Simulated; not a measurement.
# Single-point calculation, with input and output: Ge$_{3}$Si$_{2}$

- system: Ge$_{3}$Si$_{2}$ (10 atoms in the cell)
- method: DFT, PBE, plane waves, PAW, no spin polarisation

The structure was made by a generator, so it may or may not be a known phase. Figures and captions count atoms from 1; the log counts them from 0 in places.

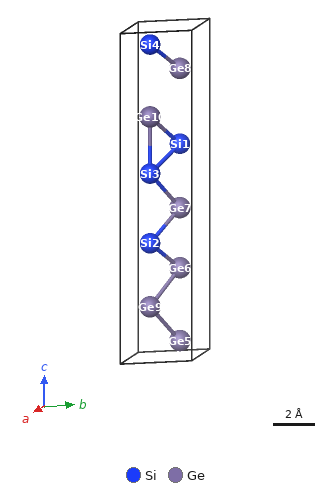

The input geometry (ball-and-stick view of the cell of the calculation, seen slightly off an axis; atoms are numbered from 1 in the order of the input).

**Input file**
```yaml
crystal:
  lattice:
    - [3.6748997543, 0.0, 0.0]
    - [-1.8374498772, 3.1825565436, 0.0]
    - [0.0, 0.0, 16.590227739]
  atoms:
    - { symbol: Si, position: [0.3333333333, 0.6666666667, 0.6363908506] }
    - { symbol: Si, position: [0.6666666667, 0.3333333333, 0.3503896043] }
    - { symbol: Si, position: [0.6666666667, 0.3333333333, 0.5612365521] }
    - { symbol: Si, position: [0.6666666667, 0.3333333333, 0.9517988528] }
    - { symbol: Ge, position: [0.3333333333, 0.6666666667, 0.0406553603] }
    - { symbol: Ge, position: [0.3333333333, 0.6666666667, 0.2612155536] }
    - { symbol: Ge, position: [0.3333333333, 0.6666666667, 0.4429001702] }
    - { symbol: Ge, position: [0.3333333333, 0.6666666667, 0.8644061366] }
    - { symbol: Ge, position: [0.6666666667, 0.3333333333, 0.1581820773] }
    - { symbol: Ge, position: [0.6666666667, 0.3333333333, 0.732824842] }
basis:
  ecutwfc: 420
kpoints:
  mp_grid: { grid: [12, 12, 4] }
hamiltonian:
  xc: pbe
scf:
  occupations: { method: gaussian, width: 0.1 }
  mixing: { algorithm: msr1, beta: 0.5 }
output:
  forces: true
  eigenvalues: true
  stress: true
```

Hardware: 1 thread of Arm Neoverse V1, 24 GiB of memory available, shared host.

Command:
```bash
dft run input.yaml --threads 1 --pin off --max-ram 2560MiB --backend cpu --events-out ev --progress --plain --runs-dir out
```

**Log**
```
Engine: dft, aarch64-unknown-linux-gnu
Pseudopotentials: kind: paw
Pseudopotential: Si, paw, valence charge 4, recommended cutoff 420 eV (normal), Si.paw
Pseudopotential: Ge, paw, valence charge 14, recommended cutoff 420 eV (normal), Ge.paw
Functional definition: PBE
  parameter kappa = 0.804
  parameter beta = 0.06672455060314922
  exchange = pbe_x(kappa = kappa, mu = beta*pi^2/3)
  correlation = pbe_c(beta = beta)
Crystal: 10 atoms, lattice volume = 194.032 Å³
Basis set: ecut = 420 eV, 3799 PW (Γ), exchange–correlation on 50×50×240 points (8 copies of the dense FFT grid, shifted against one another)
Bands: 60, of which v1, the nominal top of the filled ones, is band 50 counted from 1 (49 counted from 0)
Symmetry: 6 space group operations
Space group: P3m1 (ITA 156), of the structure as read, at distance tolerance 5.8e-5 Å
k-points: 69 of 576 (time reversal used)
Non-local potential: Si, projectors of the file, l = 0: 2, l = 1: 2, l = 2: 2
Non-local potential: Ge, projectors of the file, l = 0: 2, l = 1: 2, l = 2: 3, l = 3: 1
PAW form: soft (Blöchl's): semilocal exchange-correlation on the pseudo side does not see the compensation charge
PAW one-centre angular grid: Si, 110 points (default); XC on 64 Gauss nodes
PAW one-centre angular grid: Ge, 590 points (default); XC on 64 Gauss nodes
Initial density: superposition of atomic densities (neutral atoms: chi_scale 0, normalization atom), corrected by the library's trained network
Initial wavefunctions: pseudopotential atomic-orbital guess
Functional: x = pbe(κ = 0.804, μ = 0.2195149727645171), c = pbe(β = 0.06672455060314922)
SCF iter   1: F=—  HF=-28309.577883 eV  |F-HF|=—  |Δ(HF+E_count)|=         —  Δρ=2.63e-3  dr2=8.85e-2  ethr=1.77e-3  ⟨swp⟩=6.3  Hψ=15483  notcnv=0  defer=7
preconditioner: auto → Kerker (q_TF=auto, 2.443 Å⁻¹)  [metal: Δε(μ)=0.006 eV  Ē_g=19.076 eV  σ=0.100 eV  W_gap=0.04  n_scr=54 (ndim 8)  ℏωp=26.7 eV  f_vac=0.000  D(μ)=3.66/eV (n_scr^D=8)]
SCF iter   2: F=—  HF=-28309.574345 eV  |F-HF|=—  |Δ(HF+E_count)|=   3.54e-3  Δρ=1.60e-3  dr2=3.75e-2  ethr=8.85e-5  ⟨swp⟩=1.0  Hψ=4761  notcnv=0  defer=11
SCF iter   3: F=—  HF=-28309.573485 eV  |F-HF|=—  |Δ(HF+E_count)|=   8.60e-4  Δρ=5.80e-4  dr2=1.62e-3  ethr=3.75e-5  ⟨swp⟩=1.8  Hψ=4377  notcnv=0  defer=11
SCF iter   4: F=—  HF=-28309.572932 eV  |F-HF|=—  |Δ(HF+E_count)|=   5.53e-4  Δρ=2.52e-4  dr2=4.81e-4  ethr=1.62e-6  ⟨swp⟩=2.1  Hψ=6536  notcnv=0  defer=11
SCF iter   5: F=—  HF=-28309.572909 eV  |F-HF|=—  |Δ(HF+E_count)|=   2.32e-5  Δρ=1.06e-4  dr2=8.42e-5  ethr=4.81e-7  ⟨swp⟩=1.1  Hψ=3906  notcnv=0  defer=11
SCF iter   6: F=—  HF=-28309.573020 eV  |F-HF|=—  |Δ(HF+E_count)|=   1.11e-4  Δρ=3.60e-5  dr2=2.70e-6  ethr=8.42e-8  ⟨swp⟩=2.2  Hψ=4902  notcnv=0  defer=11
SCF iter   7: F=—  HF=-28309.573020 eV  |F-HF|=—  |Δ(HF+E_count)|=   5.35e-7  Δρ=2.26e-5  dr2=2.05e-6  ethr=2.70e-9  ⟨swp⟩=2.0  Hψ=7353  notcnv=0  defer=11
SCF iter   8: F=—  HF=-28309.573020 eV  |F-HF|=—  |Δ(HF+E_count)|=   5.64e-7  Δρ=6.58e-6  dr2=1.94e-7  ethr=2.05e-9  ⟨swp⟩=2.4  Hψ=7553  notcnv=0  defer=11
SCF iter   9: F=-28309.573020 eV  HF=-28309.573020 eV  |F-HF|=8.64e-9  |Δ(HF+E_count)|=   2.47e-8  Δρ=1.79e-6  dr2=1.59e-8  ethr=1.00e-10  ⟨swp⟩=9.3  Hψ=15340  notcnv=0
SCF 1 converged in 9 iterations: F = -28309.573020 eV  dr2 = 1.59e-8
  greatest PAW one-centre occupation: 0.998 electrons in one spin orbital (limit 2), on the Ge atom at site 8 (counted from 0), in its partial waves of l = 2
```

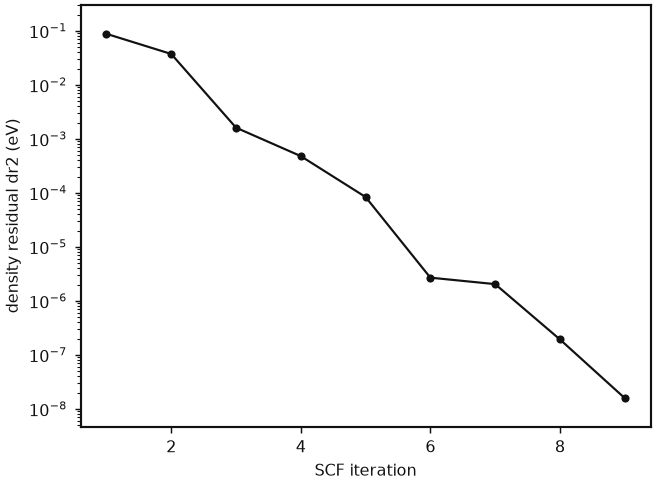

Convergence of the self-consistent field: density residual dr2 against the SCF iteration. The residual falls at every step.

```
SCF converged after 9 iterations
Free energy (F): -28309.573020 eV
Harris-Foulkes:  -28309.573020 eV  (|F-HF|=8.64e-9)
Internal energy: -28309.554947 eV  (E = F + TS)
E sigma→0 (E₀):  -28309.563983 eV
Entropy (-TS):   -0.018073 eV (-1.807 meV/atom)
Fermi energy:    9.135791 eV
--- Per-component energies (eV) ---
  E_band       = -780.350348
  E_kinetic    = 820.824934
  E_local      = -16650.566515  (includes V_loc(G=0)·N_el)
  E_nonlocal   = 2597.641872
  E_hartree    = 7439.719097
  E_xc         = -673.434281
  E_vxc        = -573.062249  (∫ρ·V_xc dr)
  E_paw        = -14151.776875  (= ΣΔE_a)
  E_vpaw       = -1854.623216  (= ΣTr[D̂ρ^β])
  E_aug_tail   = 0.001791  (compensation charges beyond the density's cutoff)
  E_ewald      = -7691.964971
  E_smearing   = -0.018073  (= −TS)
  E_closure    = -0.000000  (closes the sum)
  Σ components = -28309.573020   (vs F -28309.573020, Δ=0.00e0)
--- Forces (eV/Å), atoms counted from 1 ---
  atom   1  Si     0.00000000    -0.00000000     0.00521434
  atom   2  Si    -0.00000000     0.00000000    -0.00484054
  atom   3  Si    -0.00000000     0.00000000    -0.00048027
  atom   4  Si    -0.00000000     0.00000000    -0.00214298
  atom   5  Ge     0.00000000    -0.00000000     0.00090467
  atom   6  Ge     0.00000000    -0.00000000    -0.00794709
  atom   7  Ge     0.00000000    -0.00000000    -0.00180371
  atom   8  Ge     0.00000000    -0.00000000     0.00146603
  atom   9  Ge     0.00000000     0.00000000     0.00964717
  atom  10  Ge     0.00000000     0.00000000    -0.00003691
  max |Σ_I F_I| component: 1.93e-5 eV/Å
--- Stress (GPa, compression-positive) ---
       -0.039436      -0.000000       0.000000
       -0.000000      -0.039436      -0.000000
        0.000000      -0.000000      -0.020622
  P = ⅓ Tr σ = -0.0332 GPa (-0.332 kbar)
--- Band table (eV; the first three rows and the last of 69) ---
  k-point 0: bands = ["-15.6977", "-15.6977", "-15.6896", "-15.6618", "-15.6618", "-15.6069", "-15.6017", "-15.6017", "-15.5896", "-15.5896", "-15.5751", "-15.5593", "-15.5593", "-15.5257", "-15.5257", "-15.5061", "-15.4811", "-15.4811", "-15.4644", "-15.4644", "-15.4584", "-15.4584", "-15.4495", "-15.4495", "-15.4482", "-15.4462", "-15.4461", "-15.4461", "-15.4261", "-15.4261", "-3.8444", "-3.3956", "-3.3227", "-1.7546", "-1.1549", "0.9110", "1.3178", "4.7723", "4.9166", "8.5160", "8.5160", "8.5663", "8.9530", "9.0198", "9.0198", "9.1512", "9.1512", "10.4395", "10.5133", "10.9747", "10.9747", "11.4781", "11.4781", "11.8504", "11.9221", "12.2073", "12.2073", "12.3775", "12.6510", "12.6510"]
  k-point 1: bands = ["-15.6977", "-15.6977", "-15.6896", "-15.6618", "-15.6618", "-15.6069", "-15.6017", "-15.6017", "-15.5896", "-15.5896", "-15.5751", "-15.5593", "-15.5593", "-15.5257", "-15.5257", "-15.5061", "-15.4811", "-15.4811", "-15.4644", "-15.4644", "-15.4584", "-15.4584", "-15.4495", "-15.4495", "-15.4482", "-15.4462", "-15.4461", "-15.4461", "-15.4261", "-15.4261", "-3.8203", "-3.5437", "-3.1580", "-1.9447", "-0.8532", "0.3722", "1.8864", "3.9329", "5.8328", "7.8382", "8.5214", "8.5214", "8.9658", "8.9658", "9.2119", "9.2119", "9.4735", "10.2244", "10.7096", "10.8633", "10.8633", "11.6522", "11.6892", "11.6892", "12.1099", "12.2090", "12.2090", "12.4754", "12.4754", "12.5295"]
  k-point 2: bands = ["-15.6977", "-15.6977", "-15.6896", "-15.6618", "-15.6618", "-15.6069", "-15.6017", "-15.6017", "-15.5896", "-15.5896", "-15.5751", "-15.5593", "-15.5593", "-15.5257", "-15.5257", "-15.5061", "-15.4811", "-15.4811", "-15.4644", "-15.4644", "-15.4584", "-15.4584", "-15.4495", "-15.4495", "-15.4482", "-15.4462", "-15.4461", "-15.4461", "-15.4261", "-15.4261", "-3.7816", "-3.6362", "-3.0556", "-2.0881", "-0.4023", "-0.1637", "2.3693", "3.3859", "6.7696", "6.9266", "8.5272", "8.5272", "8.9294", "8.9294", "9.2551", "9.2551", "9.8596", "9.9783", "10.7830", "10.7830", "10.8338", "11.5144", "12.0351", "12.0351", "12.1251", "12.1251", "12.2154", "12.2154", "12.2591", "12.6311"]
  k-point 68: bands = ["-15.7017", "-15.6787", "-15.6783", "-15.6476", "-15.6470", "-15.6075", "-15.6052", "-15.5998", "-15.5831", "-15.5807", "-15.5674", "-15.5661", "-15.5640", "-15.5204", "-15.5176", "-15.4979", "-15.4936", "-15.4856", "-15.4673", "-15.4639", "-15.4637", "-15.4571", "-15.4552", "-15.4465", "-15.4450", "-15.4439", "-15.4414", "-15.4411", "-15.4382", "-15.4289", "-0.2912", "-0.1554", "-0.0507", "0.3369", "0.8360", "1.2262", "1.6163", "1.7991", "2.4844", "2.9543", "3.9251", "4.1209", "4.6459", "4.6631", "4.6697", "5.8542", "6.6817", "6.7288", "7.1194", "7.3335", "7.5118", "7.6191", "10.1554", "10.7109", "10.7252", "11.2131", "11.3098", "11.4297", "14.7517", "15.0420"]
```

**Summary**

```json
{"quantity": "outcome", "value": "converged"}
{"quantity": "space group (tolerance 0.01 Å)", "value": "P3m1 (156)"}
{"quantity": "electrons treated", "value": "100"}
{"quantity": "free energy", "value": "−28309.5730 eV"}
{"quantity": "Fermi energy", "value": "9.136 eV"}
{"quantity": "gap on the k-point mesh", "value": "none (metallic)"}
{"quantity": "pressure", "value": "−0.03 GPa"}
{"quantity": "largest force (length of the vector)", "value": "0.010 eV/Å"}
{"quantity": "wall time", "value": "89 s"}
{"quantity": "peak memory", "value": "0.74 GiB"}
```

**Notes**

Settings chosen away from the usual ones: scf.mixing.algorithm set to msr1; scf.mixing.beta set to 0.5.
